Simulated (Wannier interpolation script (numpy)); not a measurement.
# The intrinsic anomalous Hall effect of FePt

Tetraferroplatinum (FePt) (space group P4/mmm, No. 123), a = 2.724 Å and c = 3.720 Å. The ferromagnetic state has a spin moment of 3.33 μB a primitive cell. The run is a PBE calculation with spin–orbit coupling in Quantum ESPRESSO; Wannier functions (5 × 5 × 4 k-points) carry it to the 110 × 110 × 88 points of the sum, with Fermi occupations at 300 K. Moments lie along the c axis. Positive values count along the magnetisation (the majority spins point the other way).

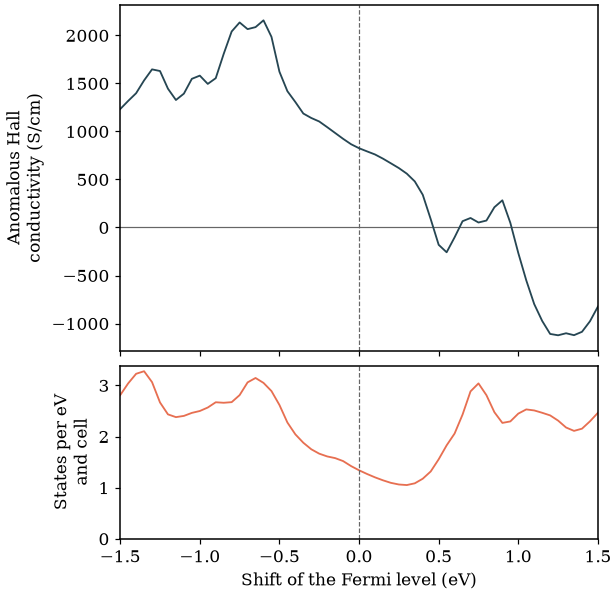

**How large is the anomalous Hall conductivity at the Fermi level?** 825 S/cm.

**Does the sign change within the plot, and where?** Yes, at about +0.45, +0.65 and +0.95 eV.

**Would a small change of filling matter?** Somewhat: within ±0.1 eV the value runs from 760 to 923 S/cm.

Other potentials or Wannier functions can move such values by a tenth or more. Small kinks in the curve can come from the finite mesh. The bands are held fixed while the Fermi level moves. What impurities add to the effect isn't part of this sum.

Measured cost of this study's runs, whether or not they are used above (PBE, spin-orbit, FePt, 2 atoms, cutoff 1047.6 eV), on shared hosts:

| program | run | k-mesh | hardware | wall time |
| --- | --- | --- | --- | --- |
| Quantum ESPRESSO's pw.x | SCF | 8×8×6 | 4 MPI ranks of Arm Neoverse V1 | 69 s |
| Quantum ESPRESSO's pw.x | states at fixed density | 5×5×4 | 4 MPI ranks of Arm Neoverse V1 | 2.4 min |
| Wannier interpolation script | sums over meshes up to 110×110×88 | 5×5×4 | 4 threads of Arm Neoverse V1 | 2.3 min |

Each time is that of one step. Some steps read the files of earlier runs, which need not all be listed here.
